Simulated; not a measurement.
**CaAl4Si2H2O12: field-gradient calculation (part 1 of 2)**

CaAl4Si2H2O12 (Cc, 42 atoms in the cell), computed with DFT, PBE, plane waves, PAW, no spin polarisation.

The structure derives from a Materials Project entry.

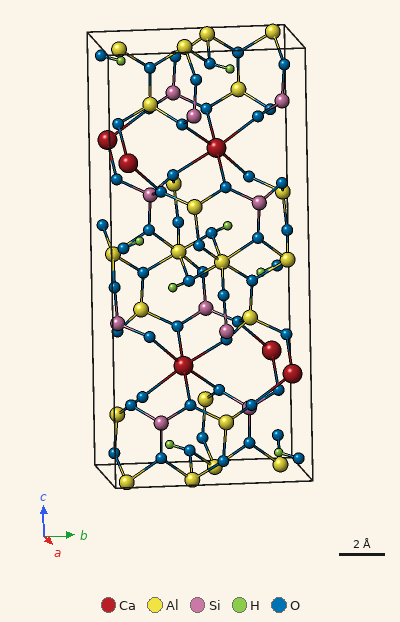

The structure as given in the input (ball-and-stick view of the cell 2 times as large as that of the calculation, set on its symmetry axes, seen slightly off an axis).

Input
```yaml
crystal:
  lattice:
    - [2.576765, -4.466806, 0.0]
    - [2.576765, 4.466806, 0.0]
    - [-1.899105, 0.0, 19.321222]
  atoms:
    - { symbol: Ca, position: [0.907563, 0.09405, 0.250837] }
    - { symbol: Ca, position: [0.09405, 0.907563, 0.750837] }
    - { symbol: Al, position: [0.708602, 0.195139, 0.642431] }
    - { symbol: Al, position: [0.195139, 0.708602, 0.142431] }
    - { symbol: Al, position: [0.167938, 0.332499, 0.001003] }
    - { symbol: Al, position: [0.332499, 0.167938, 0.501003] }
    - { symbol: Al, position: [0.834325, 0.664451, 0.000868] }
    - { symbol: Al, position: [0.664451, 0.834325, 0.500868] }
    - { symbol: Al, position: [0.608119, 0.466987, 0.359562] }
    - { symbol: Al, position: [0.466987, 0.608119, 0.859562] }
    - { symbol: Si, position: [0.538194, 0.391554, 0.145721] }
    - { symbol: Si, position: [0.391554, 0.538194, 0.645721] }
    - { symbol: Si, position: [0.805933, 0.28892, 0.856115] }
    - { symbol: Si, position: [0.28892, 0.805933, 0.356115] }
    - { symbol: H, position: [0.017727, 0.708076, 0.561901] }
    - { symbol: H, position: [0.708076, 0.017727, 0.061901] }
    - { symbol: H, position: [0.976558, 0.290182, 0.438734] }
    - { symbol: H, position: [0.290182, 0.976558, 0.938734] }
    - { symbol: O, position: [0.01519, 0.890349, 0.552615] }
    - { symbol: O, position: [0.890349, 0.01519, 0.052615] }
    - { symbol: O, position: [0.978432, 0.10875, 0.449163] }
    - { symbol: O, position: [0.10875, 0.978432, 0.949163] }
    - { symbol: O, position: [0.663885, 0.869563, 0.680729] }
    - { symbol: O, position: [0.869563, 0.663885, 0.180729] }
    - { symbol: O, position: [0.32022, 0.105429, 0.321403] }
    - { symbol: O, position: [0.105429, 0.32022, 0.821403] }
    - { symbol: O, position: [0.07317, 0.503767, 0.669635] }
    - { symbol: O, position: [0.503767, 0.07317, 0.169635] }
    - { symbol: O, position: [0.484719, 0.588253, 0.948556] }
    - { symbol: O, position: [0.588253, 0.484719, 0.448556] }
    - { symbol: O, position: [0.516313, 0.396475, 0.061388] }
    - { symbol: O, position: [0.396475, 0.516313, 0.561388] }
    - { symbol: O, position: [0.863396, 0.353277, 0.940467] }
    - { symbol: O, position: [0.353277, 0.863396, 0.440467] }
    - { symbol: O, position: [0.126838, 0.627458, 0.053287] }
    - { symbol: O, position: [0.627458, 0.126838, 0.553287] }
    - { symbol: O, position: [0.737228, 0.538723, 0.822364] }
    - { symbol: O, position: [0.538723, 0.737228, 0.322364] }
    - { symbol: O, position: [0.2796, 0.445382, 0.179263] }
    - { symbol: O, position: [0.445382, 0.2796, 0.679263] }
    - { symbol: O, position: [0.512676, 0.952689, 0.832359] }
    - { symbol: O, position: [0.952689, 0.512676, 0.332359] }
kpoints:
  mp_grid: { grid: [5, 5, 1] }
scf:
  occupations: { method: fermi_dirac, width: 0.02 }
hamiltonian:
  xc: pbe
  pseudopotentials: { kind: paw }
output:
  forces: true
  stress: true
  populations: true
  efg:
    quadrupole_moments_barn: { Ca: -0.0408, Al: 0.1466, H: 0.00285783, O: -0.02558 }
    contact_densities: true
basis:
  xc_grid: 3
```

Run on 1 thread of Intel Xeon @ 2.50GHz (Skylake/Cascade Lake), 64 GiB of memory available, shared host.

Launch command:
```bash
dft run input.yaml --threads 1 --pin off --max-ram 2560MiB --backend cpu --events-out ev --progress --plain --runs-dir out
```

The program's output
```
Engine: dft, x86_64-unknown-linux-gnu
Pseudopotentials: kind: paw
Pseudopotential: Ca, paw, valence charge 10, recommended cutoff 420 eV (normal), Ca.paw
Pseudopotential: Al, paw, valence charge 3, recommended cutoff 420 eV (normal), Al.paw
Pseudopotential: Si, paw, valence charge 4, recommended cutoff 420 eV (normal), Si.paw
Pseudopotential: H, paw, valence charge 1, recommended cutoff 420 eV (normal), H.paw
Pseudopotential: O, paw, valence charge 6, recommended cutoff 420 eV (normal), O.paw
Functional definition: PBE
  parameter kappa = 0.804
  parameter beta = 0.06672455060314922
  exchange = pbe_x(kappa = kappa, mu = beta*pi^2/3)
  correlation = pbe_c(beta = beta)
Crystal: 42 atoms, lattice volume = 444.771 Å³
Basis set: ecut = 420 eV, 8729 PW (Γ), exchange–correlation on 108×108×405 points (27 copies of the dense FFT grid, shifted against one another)
Bands: 146, of which v1, the nominal top of the filled ones, is band 104 counted from 1 (103 counted from 0)
Symmetry: 2 space group operations
Space group: Cc (ITA 9), of the structure as read, at distance tolerance 7.6e-5 Å
k-points: 9 of 25 (time reversal used)
Non-local potential: Ca, projectors of the file, l = 0: 3, l = 1: 2, l = 2: 2
Non-local potential: Al, projectors of the file, l = 0: 2, l = 1: 2, l = 2: 1
Non-local potential: Si, projectors of the file, l = 0: 2, l = 1: 2, l = 2: 2
Non-local potential: H, projectors of the file, l = 0: 2, l = 1: 1
Non-local potential: O, projectors of the file, l = 0: 2, l = 1: 2, l = 2: 1
PAW form: soft (Blöchl's): semilocal exchange-correlation on the pseudo side does not see the compensation charge
PAW one-centre angular grid: Ca, 110 points (default); XC on 64 Gauss nodes
PAW one-centre angular grid: Al, 110 points (default); XC on 64 Gauss nodes
PAW one-centre angular grid: Si, 110 points (default); XC on 64 Gauss nodes
PAW one-centre angular grid: H, 110 points (default); XC on 64 Gauss nodes
PAW one-centre angular grid: O, 110 points (default); XC on 64 Gauss nodes
Initial density: superposition of atomic densities (neutral atoms: chi_scale 0, normalization atom), corrected by the library's trained network
Initial wavefunctions: pseudopotential atomic-orbital guess
Functional: x = pbe(κ = 0.804, μ = 0.2195149727645171), c = pbe(β = 0.06672455060314922)
SCF iter   1: F=—  HF=-24213.245372 eV  |F-HF|=—  |Δ(HF+E_count)|=         —  Δρ=2.32e-3  dr2=3.74e-2  ethr=1.77e-3  ⟨swp⟩=8.9  Hψ=7140  notcnv=0  defer=148
preconditioner: auto → Resta (q_TF=auto, 2.404 Å⁻¹)  ε∞=3.4  [insulator: Δε(μ)=4.649 eV  Ē_g=16.179 eV  σ=0.020 eV  W_gap=1.00  n_scr=84 (ndim 8)  ℏωp=25.1 eV  f_vac=0.010  D(μ)=0.00/eV (n_scr^D=0)  ε∞_Penn≈3.4]
SCF iter   2: F=—  HF=-24213.242202 eV  |F-HF|=—  |Δ(HF+E_count)|=   3.17e-3  Δρ=1.09e-3  dr2=1.62e-2  ethr=1.80e-5  ⟨swp⟩=3.0  Hψ=2600  notcnv=0  defer=305
SCF iter   3: F=—  HF=-24213.238646 eV  |F-HF|=—  |Δ(HF+E_count)|=   3.56e-3  Δρ=4.27e-4  dr2=2.64e-3  ethr=7.77e-6  ⟨swp⟩=2.1  Hψ=1720  notcnv=0  defer=305
SCF iter   4: F=—  HF=-24213.237848 eV  |F-HF|=—  |Δ(HF+E_count)|=   7.99e-4  Δρ=2.08e-4  dr2=2.36e-4  ethr=1.27e-6  ⟨swp⟩=2.0  Hψ=1650  notcnv=0  defer=305
SCF iter   5: F=—  HF=-24213.237794 eV  |F-HF|=—  |Δ(HF+E_count)|=   5.37e-5  Δρ=9.94e-5  dr2=3.94e-5  ethr=1.13e-7  ⟨swp⟩=2.0  Hψ=1657  notcnv=0  defer=305
SCF iter   6: F=—  HF=-24213.237685 eV  |F-HF|=—  |Δ(HF+E_count)|=   1.09e-4  Δρ=1.44e-5  dr2=1.19e-6  ethr=1.89e-8  ⟨swp⟩=2.0  Hψ=1939  notcnv=0  defer=305
SCF iter   7: F=-24213.237685 eV  HF=-24213.237685 eV  |F-HF|=2.03e-8  |Δ(HF+E_count)|=   1.88e-7  Δρ=4.81e-6  dr2=7.74e-8  ethr=4.81e-11  ⟨swp⟩=16.1  Hψ=8870  notcnv=0
SCF 1 converged in 7 iterations: F = -24213.237685 eV  dr2 = 7.74e-8
  greatest PAW one-centre occupation: 0.995 electrons in one spin orbital (limit 2), on the Ca atom at site 1 (counted from 0), in its partial waves of l = 0
SCF converged after 7 iterations
Free energy (F): -24213.237685 eV
Harris-Foulkes:  -24213.237685 eV  (|F-HF|=2.03e-8)
Internal energy: -24213.237685 eV  (E = F + TS)
E sigma→0 (E₀):  -24213.237685 eV
Fermi energy:    7.198523 eV
--- Per-component energies (eV) ---
  E_band       = -656.646028
  E_kinetic    = 5264.570600
  E_local      = -11115.767746  (includes V_loc(G=0)·N_el)
  E_nonlocal   = 1456.205642
  E_hartree    = 3942.515966
  E_xc         = -2645.113042
  E_vxc        = -3100.612592  (∫ρ·V_xc dr)
  E_paw        = -11318.371089  (= ΣΔE_a)
  E_vpaw       = -1046.128332  (= ΣTr[D̂ρ^β])
  E_aug_tail   = 0.055325  (compensation charges beyond the density's cutoff)
  E_ewald      = -9797.333342
  E_smearing   = -0.000000  (= −TS)
  E_closure    = 0.000000  (closes the sum)
  Σ components = -24213.237685   (vs F -24213.237685, Δ=0.00e0)
--- Forces (eV/Å), atoms counted from 1 ---
  atom   1  Ca    -0.00762472     0.00103510     0.00093020
  atom   2  Ca    -0.00762472    -0.00103510     0.00093020
  atom   3  Al    -0.01759435    -0.00729658    -0.05152951
  atom   4  Al    -0.01759435     0.00729658    -0.05152951
  atom   5  Al     0.01159046     0.00520596    -0.00697810
  atom   6  Al     0.01159046    -0.00520596    -0.00697810
  atom   7  Al    -0.00079903     0.00184193    -0.00239757
  atom   8  Al    -0.00079903    -0.00184193    -0.00239757
  atom   9  Al    -0.00946282     0.01085544     0.03557901
  atom  10  Al    -0.00946282    -0.01085544     0.03557901
  atom  11  Si     0.01252102     0.01415572    -0.03521613
  atom  12  Si     0.01252102    -0.01415572    -0.03521613
  atom  13  Si     0.00078159    -0.00652788     0.03134246
  atom  14  Si     0.00078159     0.00652788     0.03134246
  atom  15  H      0.06328739     0.07933874    -0.04754911
  atom  16  H      0.06328739    -0.07933874    -0.04754911
  atom  17  H     -0.04648547    -0.07441391     0.05011169
  atom  18  H     -0.04648547     0.07441391     0.05011169
  atom  19  O     -0.03816840    -0.07745165     0.03464325
  atom  20  O     -0.03816840     0.07745165     0.03464325
  atom  21  O      0.04794185     0.07475046    -0.03722950
  atom  22  O      0.04794185    -0.07475046    -0.03722950
  atom  23  O     -0.04135536    -0.02637816    -0.00002026
  atom  24  O     -0.04135536     0.02637816    -0.00002026
  atom  25  O     -0.02908823    -0.00997165    -0.00191621
  atom  26  O     -0.02908823     0.00997165    -0.00191621
  atom  27  O      0.02440626    -0.02367722     0.00616047
  atom  28  O      0.02440626     0.02367722     0.00616047
  atom  29  O      0.01505561     0.00345591    -0.00636394
  atom  30  O      0.01505561    -0.00345591    -0.00636394
  atom  31  O     -0.00941999    -0.00666157     0.05894081
  atom  32  O     -0.00941999     0.00666157     0.05894081
  atom  33  O     -0.01339801    -0.00894724    -0.04741435
  atom  34  O     -0.01339801     0.00894724    -0.04741435
  atom  35  O      0.01123521     0.00606702     0.02533077
  atom  36  O      0.01123521    -0.00606702     0.02533077
  atom  37  O     -0.00047822    -0.03086162    -0.00280722
  atom  38  O     -0.00047822     0.03086162    -0.00280722
  atom  39  O     -0.00638195    -0.02730535     0.00419368
  atom  40  O     -0.00638195     0.02730535     0.00419368
  atom  41  O      0.03344439     0.01298269    -0.00782781
  atom  42  O      0.03344439    -0.01298269    -0.00782781
  max |Σ_I F_I| component: 3.47e-5 eV/Å
--- Stress (GPa, compression-positive) ---
       -0.028863      -0.000000       0.026985
       -0.000000      -0.098636       0.000000
        0.026997       0.000000      -0.053862
  P = ⅓ Tr σ = -0.0605 GPa (-0.605 kbar)
--- PAW observables at the nuclei: V_zz in 10²¹ V/m², potentials from the cell's mean, atoms counted from 1 ---
  atom   1  Ca V_zz =    -0.854751   η = 0.7545   by run symmetry: allowed   C_q = +0.8432 MHz
            electrostatic potential = -2213.238310 V   contact ρ = 41252.505534 e/Å³
  atom   2  Ca V_zz =    -0.854751   η = 0.7545   by run symmetry: allowed   C_q = +0.8432 MHz
            electrostatic potential = -2213.238310 V   contact ρ = 41252.505534 e/Å³
  atom   3  Al V_zz =    -1.593447   η = 0.3795   by run symmetry: allowed   C_q = -5.6484 MHz
            electrostatic potential = -1228.281568 V   contact ρ = 10080.249872 e/Å³
  atom   4  Al V_zz =    -1.593447   η = 0.3795   by run symmetry: allowed   C_q = -5.6484 MHz
            electrostatic potential = -1228.281568 V   contact ρ = 10080.249872 e/Å³
  atom   5  Al V_zz =    +1.827579   η = 0.1465   by run symmetry: allowed   C_q = +6.4784 MHz
            electrostatic potential = -1227.895674 V   contact ρ = 10077.942816 e/Å³
  atom   6  Al V_zz =    +1.827579   η = 0.1465   by run symmetry: allowed   C_q = +6.4784 MHz
            electrostatic potential = -1227.895674 V   contact ρ = 10077.942816 e/Å³
  atom   7  Al V_zz =    -1.894347   η = 0.0697   by run symmetry: allowed   C_q = -6.7150 MHz
            electrostatic potential = -1227.893942 V   contact ρ = 10078.069130 e/Å³
  atom   8  Al V_zz =    -1.894347   η = 0.0697   by run symmetry: allowed   C_q = -6.7150 MHz
            electrostatic potential = -1227.893942 V   contact ρ = 10078.069130 e/Å³
  atom   9  Al V_zz =    -1.630026   η = 0.4149   by run symmetry: allowed   C_q = -5.7781 MHz
            electrostatic potential = -1228.273580 V   contact ρ = 10080.240808 e/Å³
  atom  10  Al V_zz =    -1.630026   η = 0.4149   by run symmetry: allowed   C_q = -5.7781 MHz
            electrostatic potential = -1228.273580 V   contact ρ = 10080.240808 e/Å³
  atom  11  Si V_zz =    -0.942886   η = 0.6583   by run symmetry: allowed
            electrostatic potential = -1357.096221 V   contact ρ = 12802.769505 e/Å³
  atom  12  Si V_zz =    -0.942886   η = 0.6583   by run symmetry: allowed
            electrostatic potential = -1357.096221 V   contact ρ = 12802.769505 e/Å³
  atom  13  Si V_zz =    -0.922292   η = 0.5551   by run symmetry: allowed
            electrostatic potential = -1357.101443 V   contact ρ = 12802.773239 e/Å³
  atom  14  Si V_zz =    -0.922292   η = 0.5551   by run symmetry: allowed
            electrostatic potential = -1357.101443 V   contact ρ = 12802.773239 e/Å³
  atom  15  H  V_zz =    +4.171536   η = 0.0530   by run symmetry: allowed   C_q = +0.2883 MHz
            electrostatic potential = -39.619629 V   contact ρ = 3.031444 e/Å³
  atom  16  H  V_zz =    +4.171536   η = 0.0530   by run symmetry: allowed   C_q = +0.2883 MHz
            electrostatic potential = -39.619629 V   contact ρ = 3.031444 e/Å³
  atom  17  H  V_zz =    +4.189639   η = 0.0541   by run symmetry: allowed   C_q = +0.2895 MHz
            electrostatic potential = -39.615219 V   contact ρ = 3.035299 e/Å³
  atom  18  H  V_zz =    +4.189639   η = 0.0541   by run symmetry: allowed   C_q = +0.2895 MHz
            electrostatic potential = -39.615219 V   contact ρ = 3.035299 e/Å³
  atom  19  O  V_zz =   +12.298138   η = 0.5022   by run symmetry: allowed   C_q = -7.6067 MHz
            electrostatic potential = -621.794127 V   contact ρ = 2154.570186 e/Å³
  atom  20  O  V_zz =   +12.298138   η = 0.5022   by run symmetry: allowed   C_q = -7.6067 MHz
            electrostatic potential = -621.794127 V   contact ρ = 2154.570186 e/Å³
  atom  21  O  V_zz =   +12.320706   η = 0.4981   by run symmetry: allowed   C_q = -7.6206 MHz
            electrostatic potential = -621.791761 V   contact ρ = 2154.555779 e/Å³
  atom  22  O  V_zz =   +12.320706   η = 0.4981   by run symmetry: allowed   C_q = -7.6206 MHz
            electrostatic potential = -621.791761 V   contact ρ = 2154.555779 e/Å³
  atom  23  O  V_zz =    +5.415765   η = 0.9573   by run symmetry: allowed   C_q = -3.3498 MHz
            electrostatic potential = -621.194236 V   contact ρ = 2154.884327 e/Å³
  atom  24  O  V_zz =    +5.415765   η = 0.9573   by run symmetry: allowed   C_q = -3.3498 MHz
```

The run behind this (42 atoms in its input) took 86 s (wall time) on one thread of Intel Xeon Platinum 8259CL (Skylake/Cascade Lake). The machine was shared, and the program was a development build.
